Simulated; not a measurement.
# TiRh (Pm-3m): a soft mode frozen in, part 2 of 3

Which phase does TiRh (Pm-3m) fall into along its unstable mode, and how much energy does it gain?

DFT PBEsol, scalar-relativistic, plane waves, PAW; PAW set soft_1.

So far, highest frequency (cm⁻¹): step 2 (response at finite wavevector) 267. Also lowest frequency on the path (cm⁻¹): step 2 -98.3.

**5. Energy along the mode, all amplitudes (two of the runs are shown above)**

An imaginary frequency means negative curvature, so the energy should fall and then rise again as anharmonic terms take over.

This step gave:

```
depth at the lowest point sampled  : 3.51 meV/atom
largest atomic shift at that point : 0.08 Å
```

Table of energy from the parent by largest atomic shift:

```
largest atomic shift (Å)  energy from the parent (meV/atom)
                  0.0000                                  0
                  0.0400                              -1.37
                  0.0800                              -3.51
                  0.1400                             -0.155
                  0.2200                               27.5
```

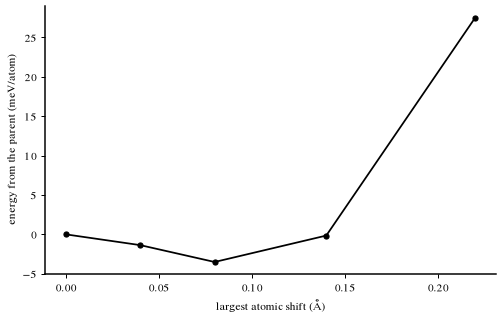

Energy from the parent against largest atomic shift.

Displacement at unit largest shift by atom:

```
atom   x (Å)   y (Å)   z (Å)   size
 Ti1   0.577   0.577   0.577  0.999
 Ti2   0.000   0.000   0.000  0.000
 Ti3  -0.577  -0.577  -0.577  0.999
 Ti4   0.000   0.000   0.000  0.000
 Rh5   0.536   0.536   0.536  0.928
 Rh6  -0.536  -0.536  -0.536  0.928
 Rh7  -0.536  -0.536  -0.536  0.928
 Rh8   0.536   0.536   0.536  0.928
```

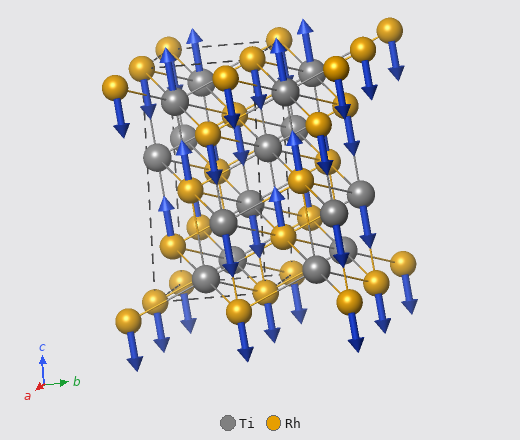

Displacement at unit largest shift as arrows, the longest 0.999 Å. Bonds to atoms that aren't drawn are left out. 2×2×1 cells are drawn. Some periodic images of atoms are drawn too.

The lowest of the steps tried is at 0.08 Å, 3.51 meV/atom below the parent; the bottom of the well need not coincide with a step.

**6. Relaxing from the distorted cell**

Starting from the lowest point found, all atoms and the cell are let go, so that strain and other modes of the same symmetry can join in.

Contents of input.yaml:

```yaml
crystal:
  lattice:
    - [-3.070674756, 0.0, 3.070674756]
    - [-3.070674756, 3.070674756, 0.0]
    - [-6.1413495119, -3.070674756, -3.070674756]
  atoms:
    - { symbol: Ti, position: [0.878760413, 0.878760413, 0.3637187609] }
    - { symbol: Ti, position: [0.625, 0.625, 0.125] }
    - { symbol: Ti, position: [0.371239587, 0.371239587, 0.8862812391] }
    - { symbol: Ti, position: [0.125, 0.125, 0.625] }
    - { symbol: Rh, position: [0.753488897, 0.753488897, 0.739533309] }
    - { symbol: Rh, position: [0.496511103, 0.496511103, 0.510466691] }
    - { symbol: Rh, position: [0.246511103, 0.246511103, 0.260466691] }
    - { symbol: Rh, position: [0.003488897, 1.003488897, 0.989533309] }
kpoints:
  mp_grid: { grid: [10, 10, 10] }
hamiltonian:
  xc: pbesol
  pseudopotentials: { kind: paw, paw: { folder: soft_1 }, xc_functional: pbe }
scf:
  occupations: { method: methfessel_paxton, width: 0.2 }
output:
  forces: true
  stress: true
  eigenvalues: true
relax:
  adjacent_minimum: "off"
  f_tol: 0.002
  max_steps: 120
  cell: { stress_tol: 0.03 }
```

Started as:

```
$ dft run input.yaml --threads 4 --pin off --max-ram 10240MiB --backend cpu --events-out ev --progress --plain --runs-dir out
```

Numbers of over 12 decimals in the logs are rounded to 6 here.

The program printed:

```text
[...]
Crystal: 8 atoms, lattice volume = 115.814 Å³
Basis set: ecut = 420 eV, 2297 PW (Γ), exchange–correlation on 60×60×108 points (8 copies of the dense FFT grid, shifted against one another)
Bands: 70, of which v1, the nominal top of the filled ones, is band 58 counted from 1 (57 counted from 0)
Symmetry: 12 space group operations
[...]
k-points: 116 of 1000
[...]
SCF iter   1: F=—  HF=-35278.865544 eV  |F-HF|=—  |Δ(HF+E_count)|=         —  Δρ=3.71e-1  dr2=2.64e2  ethr=3.10e-3  ⟨swp⟩=4.2  Hψ=23725  notcnv=0
[...]
SCF iter  10: F=-35256.591395 eV  HF=-35256.591395 eV  |F-HF|=7.64e-9  |Δ(HF+E_count)|=   1.89e-8  S|Δr|=    0.00e0  Δρ=1.73e-6  dr2=8.28e-9  ethr=8.62e-11  ⟨swp⟩=5.0  Hψ=23320  notcnv=0
SCF 1 converged in 10 iterations: F = -35256.591395 eV  dr2 = 8.28e-9
[...]
relax step   1: F+E_penalty+E_count = -35256.59139494 eV  Δ(F+E_penalty+E_count) = +0.000e0 eV  max|allowed force component| = 1.346e-1 eV/Å  Δτ_max = 0.0000 Å  P = -0.044 GPa  Ω = 115.814 Å³  (10 SCF iters, dr2 threshold 1.00e-7 eV, accepted)
Crystal: 8 atoms, lattice volume = 115.822 Å³
[...]
iter 1 solved again at ethr=8.11e-6 eV; its pass at ethr=3.10e-3 eV (dr2=9.41e-3 eV) is discarded
[...]
SCF iter   5: F=-35256.602919 eV  HF=-35256.602919 eV  |F-HF|=3.14e-7  |Δ(HF+E_count)|=   1.04e-6  S|Δr|=    0.00e0  Δρ=1.54e-5  dr2=3.95e-7  ethr=6.90e-10  ⟨swp⟩=5.7  Hψ=30276  notcnv=0
SCF 2 converged in 5 iterations: F = -35256.602919 eV  dr2 = 3.95e-7
relax step   2: F+E_penalty+E_count = -35256.60291876 eV  Δ(F+E_penalty+E_count) = -1.152e-2 eV  max|allowed force component| = 1.112e-1 eV/Å  Δτ_max = 0.0219 Å  P = -0.031 GPa  Ω = 115.822 Å³  energy of the carried Pulay correction = -3.476e-6 eV  (5 SCF iters, dr2 threshold 8.00e-7 eV, accepted)
Crystal: 8 atoms, lattice volume = 116.087 Å³
Basis set: ecut = 420 eV, 2281 PW (Γ), exchange–correlation on 60×60×108 points (8 copies of the dense FFT grid, shifted against one another)
[...]
SCF iter   7: F=-35256.606489 eV  HF=-35256.606489 eV  |F-HF|=6.46e-8  |Δ(HF+E_count)|=   2.92e-7  S|Δr|=    0.00e0  Δρ=9.73e-6  dr2=1.18e-7  ethr=6.66e-10  ⟨swp⟩=6.2  Hψ=30135  notcnv=0
SCF 3 converged in 7 iterations: F = -35256.606489 eV  dr2 = 1.18e-7
relax step   3: F+E_penalty+E_count = -35256.60648938 eV  Δ(F+E_penalty+E_count) = -3.571e-3 eV  max|allowed force component| = 1.799e-1 eV/Å  Δτ_max = 0.1245 Å  P = +0.325 GPa  Ω = 116.087 Å³  energy of the carried Pulay correction = -1.193e-4 eV  (7 SCF iters, dr2 threshold 7.73e-7 eV, accepted)
[...]
relax step   4: F+E_penalty+E_count = -35256.62109280 eV  Δ(F+E_penalty+E_count) = -1.460e-2 eV  max|allowed force component| = 4.685e-2 eV/Å  Δτ_max = 0.0697 Å  P = -0.457 GPa  Ω = 116.171 Å³  energy of the carried Pulay correction = -1.558e-4 eV  (6 SCF iters, dr2 threshold 8.00e-7 eV, accepted)
[...]
relax step   5: F+E_penalty+E_count = -35256.62234265 eV  Δ(F+E_penalty+E_count) = -1.250e-3 eV  max|allowed force component| = 2.801e-2 eV/Å  Δτ_max = 0.0262 Å  P = +0.557 GPa  Ω = 115.664 Å³  energy of the carried Pulay correction = +6.583e-5 eV  (6 SCF iters, dr2 threshold 5.74e-7 eV, accepted)
[...]
relax step   6: F+E_penalty+E_count = -35256.62354541 eV  Δ(F+E_penalty+E_count) = -1.203e-3 eV  max|allowed force component| = 3.694e-3 eV/Å  Δτ_max = 0.0106 Å  P = +0.050 GPa  Ω = 115.940 Å³  energy of the carried Pulay correction = -5.493e-5 eV  (6 SCF iters, dr2 threshold 8.00e-7 eV, accepted)
[...]
relax step   7: F+E_penalty+E_count = -35256.62352351 eV  Δ(F+E_penalty+E_count) = +2.191e-5 eV  max|allowed force component| = 2.560e-3 eV/Å  Δτ_max = 0.0019 Å  P = -0.058 GPa  Ω = 116.002 Å³  energy of the carried Pulay correction = -8.224e-5 eV  (6 SCF iters, dr2 threshold 6.43e-9 eV, accepted)
[...]
relax step   8: F+E_penalty+E_count = -35256.62354972 eV  Δ(F+E_penalty+E_count) = -2.621e-5 eV  max|allowed force component| = 1.134e-4 eV/Å  Δτ_max = 0.0008 Å  P = -0.000 GPa  Ω = 115.970 Å³  energy of the carried Pulay correction = -6.820e-5 eV  (5 SCF iters, dr2 threshold 1.07e-8 eV, accepted)
[...]
SCF iter   6: F=-35256.623593 eV  HF=-35256.623593 eV  |F-HF|=7.28e-12  |Δ(HF+E_count)|=  1.46e-11  S|Δr|=    0.00e0  Δρ=3.65e-8  dr2=2.29e-12  ethr=1.00e-12  ⟨swp⟩=5.0  Hψ=30045  notcnv=0
SCF 9 converged in 6 iterations: F = -35256.623593 eV  dr2 = 2.29e-12
relax step   9: F+E_penalty+E_count = -35256.62359275 eV  Δ(F+E_penalty+E_count) = -4.303e-5 eV  max|allowed force component| = 1.508e-4 eV/Å  Δτ_max = 0.0000 Å  P = +0.000 GPa  Ω = 115.970 Å³  stress off target by 2.97e-3 GPa  SCF on the basis re-selected at this cell (its energy is not comparable with the rows above)  (6 SCF iters)
basis re-selected at this cell: Δ(F+E_penalty+E_count) = -4.303e-5 eV, ΔP = +0.001 GPa vs the last step (what re-selecting the basis moved, of the pressure what is left beyond the Pulay correction that the steps carried, after the strain that the cell walked since its last selection, with what the two solves' SCF thresholds leave and, on support functions, any second-order correction that the steps lacked; it is no m [...]
SCF converged after 6 iterations
[...]
Free energy (F): -35256.623593 eV
[...]
Internal energy: -35256.628687 eV  (E = F + TS)
E sigma→0 (E₀):  -35256.624866 eV
Entropy (-TS):   0.005095 eV (0.637 meV/atom)
Fermi energy:    19.009823 eV
Step filling:    the computed levels leave a gap of 0.0005 eV = 0.0 smearing widths at the electron count; against every level under it full and every level over it empty, smearing changes F+E_penalty+E_count by +0.259 meV and its σ→0 estimate by -1.015 meV
[...]
--- Forces (eV/Å), atoms counted from 1 ---
  atom   1  Ti     0.00015082     0.00015082     0.00015082
  atom   2  Ti     0.00000000     0.00000000     0.00000000
  atom   3  Ti    -0.00015082    -0.00015082    -0.00015082
  atom   4  Ti     0.00000000     0.00000000    -0.00000000
  atom   5  Rh    -0.00004909    -0.00004909    -0.00004909
  atom   6  Rh     0.00004909     0.00004909     0.00004909
  atom   7  Rh     0.00009482     0.00009482     0.00009482
  atom   8  Rh    -0.00009482    -0.00009482    -0.00009482
  max |Σ_I F_I| component: 9.24e-18 eV/Å
--- Stress (GPa, compression-positive) ---
        0.000396      -0.001683      -0.001683
       -0.001683       0.000396      -0.001683
       -0.001683      -0.001683       0.000396
  P = ⅓ Tr σ = 0.0004 GPa (0.004 kbar)
--- Band table (eV; the first three rows and the last of 116) ---
  k-point 0: bands = [... 54 lower, 17.2519, 17.2519, 18.1935, 18.1935, 19.7370, 19.7370, 19.7645, 19.7645, ... 8 higher]
  k-point 1: bands = [... 54 lower, 17.2019, 17.2400, 18.2471, 18.2471, 19.6666, 19.6666, 19.7962, 19.7962, ... 8 higher]
  k-point 2: bands = [... 54 lower, 17.0772, 17.2498, 18.3808, 18.3808, 19.5501, 19.5501, 19.8009, 19.8009, ... 8 higher]
  k-point 115: bands = [... 54 lower, 17.1874, 17.3532, 18.9074, 19.0651, 19.1148, 19.2720, 19.5032, 19.5241, ... 8 higher]
--- Relaxed structure (8 steps of the walk, 8 accepted, 1 SCFs on fresh bases) ---
  F+E_penalty+E_count = -35256.62359275 eV   max|allowed force component| = 1.508e-4 eV/Å   (the final SCF, on the basis selected at the relaxed cell)
  cell:  # Å, volume = 115.9700 Å³
    - [-3.054155, -1.2432783969007488e-11, 3.054155]
    - [-3.054155, 3.054155, -1.2432782827860309e-11]
    - [-6.180317, -3.126162, -3.126162]
  atoms:
    - { symbol: Ti, position: [0.879975, 0.879975, 0.360074] }
    - { symbol: Ti, position: [0.625, 0.625000, 0.125000] }
    - { symbol: Ti, position: [0.370025, 0.370025, 0.889926] }
    - { symbol: Ti, position: [0.125000, 0.125000, 0.625000] }
    - { symbol: Rh, position: [0.753265, 0.753265, 0.740206] }
    - { symbol: Rh, position: [0.496735, 0.496735, 0.509794] }
    - { symbol: Rh, position: [0.241975, 0.241975, 0.274076] }
    - { symbol: Rh, position: [0.00802543, 1.008025, 0.975924] }
```

It took 72 s on 4 threads of Intel Xeon 6975P-C (Granite Rapids), shared host; peak memory 1 GiB; 4.2 min of CPU time.

Relaxation path:

```
step  energy less that of the first step (eV)  largest force component (eV/Å)  pressure (GPa)  volume (Å³)
   1                                   0.0000                          0.1346           -0.04       115.81
   2                                  -0.0115                          0.1112           -0.03       115.82
   3                                  -0.0151                          0.1799            0.32       116.09
   4                                  -0.0297                          0.0468           -0.46       116.17
   5                                  -0.0309                          0.0280            0.56       115.66
   6                                  -0.0321                          0.0037            0.05       115.94
   7                                  -0.0321                          0.0026           -0.06       116.00
   8                                  -0.0322                          0.0001            0.00       115.97
  9*                                  -0.0322                          0.0002            0.00       115.97
```

Relaxation steps marked * repeat the geometry before them on a plane-wave basis chosen anew for their cell, so energy and pressure can jump there.

Forces are held to the 12 operations that the run works with; a distortion that breaks them can't arise in this run.

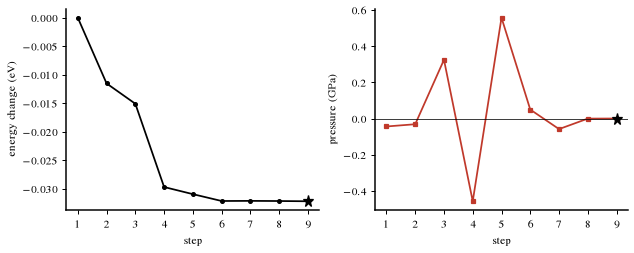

Energy and pressure along the relaxation. Stars mark steps on a basis chosen anew.

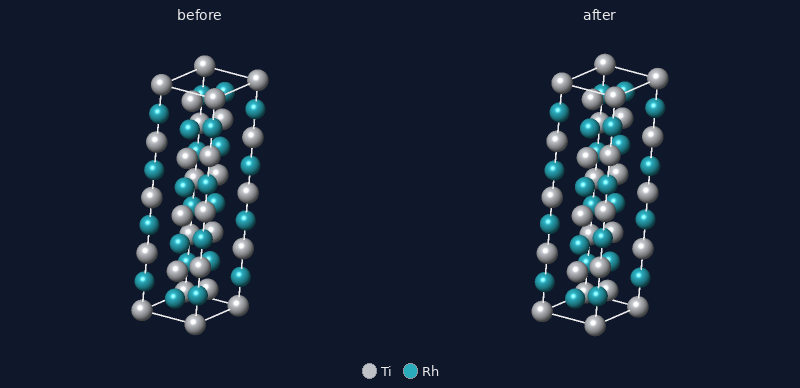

Before and after, at one scale.

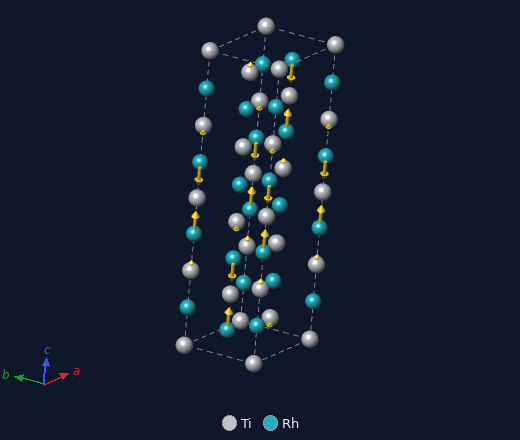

Displacements in the relaxation, exaggerated, measured against the changing cell; the longest in the cell stands for 0.10 Å. Some periodic images of atoms are drawn too.

```
conventional cell, symmetrised  before   after  change
                         a (Å)   4.343   4.319  -0.5 %
                         b (Å)   4.343   4.319  -0.5 %
                         c (Å)  21.274  21.534  +1.2 %
              volume (Å³/atom)   14.48   14.50  +0.1 %
```

The atoms that moved most (Å, as changes of fractional coordinates times the final cell):

```
atom      dx      dy      dz  length
 Rh7  -0.056  -0.056  -0.056   0.098
 Rh8   0.056   0.056   0.056   0.098
 Ti3  -0.015  -0.015  -0.015   0.026
 Ti1   0.015   0.015   0.015   0.026
```

This step gave:

```yaml
pressure: 3.96e-4 GPa
volume_per_atom: 14.50 Å³
```

The distorted start has space group R-3m; the relaxation ends in R-3m.

**7. The new phase in its own primitive cell**

The relaxed structure is symmetrised, reduced to its primitive cell and relaxed tightly, as its phonons need.

input.yaml, the sections that differ from step 6:

```yaml
crystal:
  lattice:
    - [2.1596139463, 1.2468536932, 7.1779883733]
    - [-2.1596139463, 1.2468536932, 7.1779883733]
    - [0.0, -2.4937073865, 7.1779883733]
  atoms:
    - { symbol: Ti, position: [0.2549754648, 0.2549754648, 0.2549754648] }
    - { symbol: Ti, position: [0.0, 0.0, 0.0] }
    - { symbol: Ti, position: [0.7450245352, 0.7450245352, 0.7450245352] }
    - { symbol: Ti, position: [0.5, 0.5, 0.5] }
    - { symbol: Rh, position: [0.1282647994, 0.1282647994, 0.1282647994] }
    - { symbol: Rh, position: [0.8717352006, 0.8717352006, 0.8717352006] }
    - { symbol: Rh, position: [0.616974575, 0.616974575, 0.616974575] }
    - { symbol: Rh, position: [0.383025425, 0.383025425, 0.383025425] }
kpoints:
  mp_grid: { grid: [9, 9, 9] }
relax:
  adjacent_minimum: "off"
  f_tol: 0.001
  max_steps: 60
  cell: { stress_tol: 0.01 }
# hamiltonian, scf, output: as in step 6
```

The program printed:

```text
[...]
atoms:
    - { symbol: Ti, position: [0.254859, 0.254859, 0.254859] }
    - { symbol: Ti, position: [0, 0, 0] }
    - { symbol: Ti, position: [0.745141, 0.745141, 0.745141] }
    - { symbol: Ti, position: [0.500000, 0.500000, 0.500000] }
    - { symbol: Rh, position: [0.128264, 0.128264, 0.128264] }
    - { symbol: Rh, position: [0.871736, 0.871736, 0.871736] }
    - { symbol: Rh, position: [0.617195, 0.617195, 0.617195] }
    - { symbol: Rh, position: [0.382805, 0.382805, 0.382805] }
[key lines of the parts left out:]
SCF converged after 5 iterations
Free energy (F): -35256.625059 eV
Fermi energy:    19.017317 eV
P = ⅓ Tr σ = 0.0004 GPa (0.004 kbar)
```

Run time: 38 s. Hardware: 4 threads; peak memory 0.9 GiB; 2 min of CPU time.

Step by step:

```
step  energy less that of the first step (eV)  largest force component (eV/Å)  pressure (GPa)  volume (Å³)
   1                                   0.0000                          0.0154            0.00       115.97
   2                                  -0.0001                          0.0110            0.03       115.94
   3                                  -0.0001                          0.0037           -0.12       116.02
   4                                  -0.0002                          0.0021            0.03       115.93
   5                                  -0.0001                          0.0007            0.00       115.95
  6*                                  -0.0001                          0.0007            0.00       115.95
```

Relaxation steps marked * repeat the geometry before them on a plane-wave basis chosen anew for their cell, so energy and pressure can jump there.

Forces are held to the 12 operations that the run works with; a distortion that breaks them can't arise in this run.

```
conventional cell, symmetrised  before   after  change
                         a (Å)   4.319   4.321  +0.0 %
                         b (Å)   4.319   4.321  +0.0 %
                         c (Å)  21.534  21.512  -0.1 %
              volume (Å³/atom)   14.50   14.49  -0.0 %
```

Numbers from this step:

```yaml
pressure: 3.72e-4 GPa
volume_per_atom: 14.49 Å³
```

The largest force component left is 0.67 meV/Å and the pressure is 0.000 GPa, within the tolerances set. The cell now holds 14.49 Å³/atom.

(Part 2 of 3 ends here.)

[Logs are printed without paths, hosts, clocks, repeated set-up lines and the standing remarks that a program may print on its own settings, such as how far it seeks lower states.]

[Hosts, paths, dates, database ids (printed as entryN), source tags and the programs' standing remarks are cut or masked in the printed files.]
